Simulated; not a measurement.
# Electron bands of MoS₂

MoS₂ in the hexagonal space group P6̄m2, a = 3.184 Å and c = 17.335 Å. The bands below were calculated with the LDA functional (a plane-wave cutoff of 420 eV and 12 × 12 × 2 k-points). Dots are the computed points. Zero is the top of the valence band.

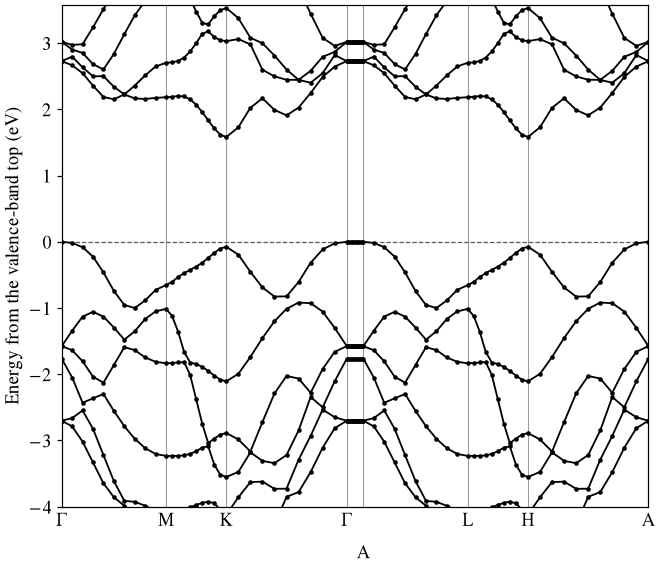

## Exercises

1. Where on the path is the highest filled state?
2. Where is the bottom of the conduction band?
3. Is the gap on this path direct, and how large is it?

## Answers

1. At Γ and A.
2. At K and H.
3. Indirect, 1.58 eV; the smallest vertical gap is 1.66 eV.

LDA as a rule gives too small a gap, so the measured one is probably larger. Spin–orbit coupling isn't included.

Run time: 14 s on 4 threads of Arm Neoverse V2, shared host (SCF and bands, LDA, MoS2, 3 atoms, k-mesh 12×12×2, cutoff 420 eV).
